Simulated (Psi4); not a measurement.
# C2H5Br (SMILES CCBr) at HSE06/6-31G(d) (spherical functions)

Aim: the vertical ionisation energy of C2H5Br at HSE06/6-31G* (spherical functions), from 2 runs. 

The results are computed with Psi4 1.11.

**What was measured.**

NIST CCCBDB quotes, for the gas: dipole moment 2.03 D.

The results are compared with them further down.

### Step 1. The molecule

The species is C2H5Br (8 atoms), meant as a singlet with charge 0. SMILES: `CCBr`. Geometry: relaxed at PBE0-D4/def2-TZVP.

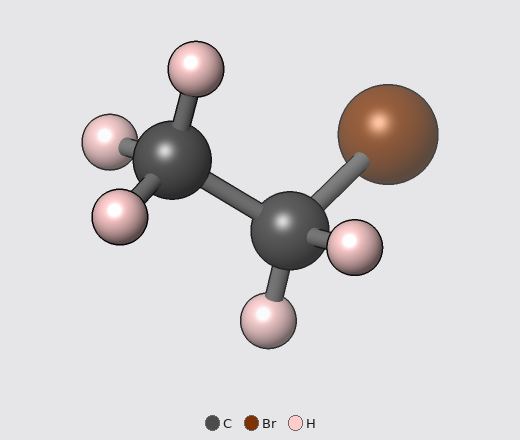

The structure, seen from a chosen angle (carbon dark grey, bromine brown, hydrogen pink).

### Step 2. The energy at HSE06/6-31G(d) (spherical functions)

The input, job.py:

```python
import psi4

psi4.set_memory(1600000000)
psi4.set_num_threads(1)
psi4.set_output_file('output.dat', False)

mol = psi4.geometry("""
C     -0.81088148     1.11512739    -0.62134195
C      0.45920345    -1.20791294     0.42046406
Br     3.76905876    -0.42216482     1.83756968
H     -2.65733288     0.59790935    -1.39707452
H      0.30783639     1.96607106    -2.12915442
H     -1.10133239     2.53091020     0.84848703
H      0.81031456    -2.62728623    -1.02517642
H     -0.60263366    -2.06093531     1.96077983
units au
symmetry c1
no_reorient
no_com
""")

psi4.set_options({
    'basis': '6-31G*',
    'puream': True,
    'e_convergence': 1e-09,
    'd_convergence': 1e-08,
    'scf_type': 'pk',
    'dft_radial_points': 99,
    'dft_spherical_points': 590,
})

e_tot, wfn = psi4.energy('HSE06', return_wfn=True)
psi4.oeprop(wfn, 'WIBERG_LOWDIN_INDICES', 'MAYER_INDICES', 'MULLIKEN_CHARGES')
print('E =', round(e_tot, 9))
for k, v in sorted(psi4.core.scalar_variables().items()):
    print(f'{k:45s} {v:18.10f}')
```

The run is started by

```
$ python job.py
```

output.dat:

```text
[...]
  Running in c1 symmetry.
[...]
  Nuclear repulsion =  164.590838577800611
[...]
  Multiplicity = 1
[...]
  Nalpha       = 26
  Nbeta        = 26
[...]
    Number of basis functions: 70
[...]
   @RKS iter   1: -2652.24927205189488   -1.44792e+00   2.14350e-02 ADIIS/DIIS
[...]
   @RKS iter  11: -2652.66198275067518   -1.00044e-11   2.94034e-09 DIIS
[...]
    Orbital Energies [Eh]
    ---------------------
    Doubly Occupied:
       1A   -483.199439     2A    -62.637903     3A    -56.406521
       4A    -56.402992     5A    -56.402975     6A    -10.271123
       7A    -10.217519     8A     -8.764453     9A     -6.572442
      10A     -6.560033    11A     -6.559941    12A     -2.635133
      13A     -2.631587    14A     -2.631512    15A     -2.621490
      16A     -2.621490    17A     -0.828558    18A     -0.734848
      19A     -0.621724    20A     -0.474725    21A     -0.444067
      22A     -0.404667    23A     -0.371537    24A     -0.350761
      25A     -0.270451    26A     -0.269212
[...]
  @RKS Final Energy: -2652.66198275067518
   => Energetics <=
    Nuclear Repulsion Energy =            164.5908385778006107
    One-Electron Energy =               -4014.9878711803698934
    Two-Electron Energy =                1276.7392878884318179
    DFT Exchange-Correlation Energy =     -79.0042380365378563
    Empirical Dispersion Energy =           0.0000000000000000
    VV10 Nonlocal Energy =                  0.0000000000000000
    Total Energy =                      -2652.6619827506751790
[...]
 Multipole Moments:
 ------------------------------------------------------------------------------------
     Multipole            Electronic (a.u.)      Nuclear  (a.u.)        Total (a.u.)
 ------------------------------------------------------------------------------------
 L = 1.  Multiply by 2.5417464519 to convert [e a0] to [Debye]
 Dipole X            :       -127.3676082          126.5638404           -0.8037678
 Dipole Y            :         14.8110264          -14.9258129           -0.1147865
 Dipole Z            :        -61.7261102           61.3675330           -0.3585773
 Magnitude           :                                                    0.8875789
[...]
  Mulliken Charges: (a.u.)
   Center  Symbol    Alpha    Beta     Spin     Total
       1     C     3.26224  3.26224  0.00000 -0.52448
       2     C     3.19998  3.19998  0.00000 -0.39996
       3    BR    17.55045 17.55045  0.00000 -0.10091
       4     H     0.40738  0.40738  0.00000  0.18525
       5     H     0.40002  0.40002  0.00000  0.19995
       6     H     0.40003  0.40003  0.00000  0.19995
       7     H     0.38995  0.38995  0.00000  0.22010
       8     H     0.38995  0.38995  0.00000  0.22010
   Total alpha = 26.00000, Total beta = 26.00000, Total charge =  0.00000
[...]
```

Standard output:

```text
E = -2652.661982751
CURRENT ENERGY                                  -2652.6619827507
CURRENT REFERENCE ENERGY                        -2652.6619827507
DD SOLVATION ENERGY                                 0.0000000000
DFT FUNCTIONAL TOTAL ENERGY                     -2652.6619827507
DFT TOTAL ENERGY                                -2652.6619827507
DFT VV10 ENERGY                                     0.0000000000
DFT XC ENERGY                                     -79.0042380365
GRID ELECTRONS ALPHA                               25.9999988073
GRID ELECTRONS BETA                                25.9999988073
GRID ELECTRONS TOTAL                               51.9999976147
NUCLEAR REPULSION ENERGY                          164.5908385778
ONE-ELECTRON ENERGY                             -4014.9878711804
PCM POLARIZATION ENERGY                             0.0000000000
PE ENERGY                                           0.0000000000
SCF ITERATION ENERGY                            -2652.6619827507
SCF ITERATIONS                                     11.0000000000
SCF TOTAL ENERGY                                -2652.6619827507
TWO-ELECTRON ENERGY                              1276.7392878884
XC GRID RADIAL POINTS                              99.0000000000
XC GRID SPHERICAL POINTS                          590.0000000000
XC GRID TOTAL POINTS                           439426.0000000000
```

It took 27 s on 1 thread of AMD EPYC 9R14 (Zen 4), shared host; peak memory 1 GiB.

### Step 3. The doublet cation, same level

The input, c2h5br.json:

```json
{
 "schema_name": "qcschema_input",
 "schema_version": 1,
 "molecule": {
  "schema_name": "qcschema_molecule",
  "schema_version": 2,
  "symbols": ["C", "C", "Br", "H", "H", "H", "H", "H"],
  "geometry": [-0.81088148, 1.11512739, -0.62134195, 0.45920345, -1.20791294, 0.42046406, 3.76905876, -0.42216482, 1.83756968, -2.65733288, 0.59790935, -1.39707452, 0.30783639, 1.96607106, -2.12915442, -1.10133239, 2.5309102, 0.84848703, 0.81031456, -2.62728623, -1.02517642, -0.60263366, -2.06093531, 1.96077983],
  "molecular_charge": 1,
  "molecular_multiplicity": 2,
  "fix_symmetry": "c1"
 },
 "driver": "energy",
 "model": {
  "method": "hse06",
  "basis": "6-31G*"
 },
 "keywords": {
  "reference": "uks",
  "puream": true,
  "e_convergence": 1e-09,
  "d_convergence": 1e-08,
  "scf_type": "pk",
  "dft_radial_points": 99,
  "dft_spherical_points": 590,
  "maxiter": 200,
  "scf_properties": ["QUADRUPOLE", "LOWDIN_CHARGES", "MULLIKEN_CHARGES"]
 }
}
```

The run is started by

```
$ psi4 --qcschema c2h5br.json -n 1 --memory 1600MB
```

stdout, shortened:

```text
[...]
  Running in c1 symmetry.
[...]
  Nuclear repulsion =  164.590838577800611
[...]
  Multiplicity = 2
[...]
  Nalpha       = 26
  Nbeta        = 25
[...]
    Number of basis functions: 70
[...]
   @UKS iter   1: -2651.94947511461078   -1.14812e+00   2.02679e-02 ADIIS/DIIS
[...]
   @UKS iter  21: -2652.28272609921987   -5.91172e-11   4.54120e-09 DIIS
[...]
   @S^2 Observed:                7.525301168E-01
[...]
  @UKS Final Energy: -2652.28272609921987
   => Energetics <=
    Nuclear Repulsion Energy =            164.5908385778006107
    One-Electron Energy =               -3999.6821906874006345
    Two-Electron Energy =                1261.5509343594665097
    DFT Exchange-Correlation Energy =     -78.7423083490863291
    Empirical Dispersion Energy =           0.0000000000000000
    VV10 Nonlocal Energy =                  0.0000000000000000
    Total Energy =                      -2652.2827260992194169
[...]
 Multipole Moments:
 ------------------------------------------------------------------------------------
     Multipole            Electronic (a.u.)      Nuclear  (a.u.)        Total (a.u.)
 ------------------------------------------------------------------------------------
 L = 1.  Multiply by 2.5417464519 to convert [e a0] to [Debye]
 Dipole X            :         12.2062062          -13.1011486           -0.8949424
 Dipole Y            :         -1.7217854            1.4606994           -0.2610860
 Dipole Z            :          6.1024562           -6.4766441           -0.3741879
 Magnitude           :                                                    1.0045419
 L = 2.  Multiply by 1.3450342976 to convert [e a0^2] to [Debye ang]
 Quadrupole XX       :       -221.6464545          207.0569161          -14.5895384
 Quadrupole XY       :         33.4689122          -33.1419341            0.3269780
[...]
  Mulliken Charges: (a.u.)
   Center  Symbol    Alpha    Beta     Spin     Total
       1     C     3.28000  3.28151 -0.00152 -0.56151
       2     C     3.24363  3.24776 -0.00413 -0.49139
       3    BR    17.64219 16.73815  0.90404  0.61967
       4     H     0.36189  0.36413 -0.00224  0.27398
       5     H     0.37846  0.37060  0.00786  0.25094
       6     H     0.37849  0.37061  0.00788  0.25091
       7     H     0.35771  0.31354  0.04417  0.32874
       8     H     0.35763  0.31370  0.04393  0.32867
   Total alpha = 26.00000, Total beta = 25.00000, Total charge =  1.00000
[...]
```

The result, in JSON:

```text
{
 "driver": "energy",
 "model": {
  "method": "hse06",
  "basis": "6-31G*"
 },
 "success": true,
 "return_result": -2652.28272609922,
 "properties": {
  "calcinfo_nbasis": 70,
  "calcinfo_nmo": 70,
  "calcinfo_nalpha": 26,
  "calcinfo_nbeta": 25,
  "calcinfo_natom": 8,
  "nuclear_repulsion_energy": 164.5908385778006,
  "return_energy": -2652.28272609922,
  "scf_one_electron_energy": -3999.6821906874006,
  "scf_two_electron_energy": 1261.5509343594665,
  "scf_xc_energy": -78.74230834908633,
  "scf_dipole_moment": [-0.8949424045667929, -0.2610859865836983, -0.3741879227585647],
  "scf_total_energy": -2652.28272609922,
  "scf_iterations": 21
 }
}
```

Run time: 57 s. Hardware: 1 thread of AMD EPYC 9R14 (Zen 4), shared host; peak memory 1 GiB.

### Step 4. Results

At HSE06/6-31G* (spherical functions):

| quantity | value |
| --- | --- |
| singlet C2H5Br: total energy | -2652.66198 Eh |
| singlet C2H5Br: dipole moment | 2.26 D |
| singlet C2H5Br: HOMO energy | -7.33 eV |
| singlet C2H5Br: LUMO energy | -0.03 eV |
| singlet C2H5Br: HOMO–LUMO gap | 7.29 eV |
| doublet cation: total energy | -2652.28273 Eh |
| doublet cation: HOMO energy (highest over α and β) | -14.87 eV |
| doublet cation: LUMO energy (lowest over α and β) | -13.27 eV |
| doublet cation: ⟨S²⟩ | 0.753 |
| vertical ionisation energy (to the doublet cation) | 10.320 eV |

In words: The vertical ionisation energy comes to 10.32 eV (996 kJ/mol). The negative HOMO energy of the first species, 7.33 eV, lies 2.99 eV below that difference. At HSE06/6-31G*: The measured dipole moment is 2.03 D (NIST CCCBDB); the computed value is 0.23 D (11 %) too high. Mulliken charges (doublet cation) run from -0.56 on C1 to +0.62 on Br3.
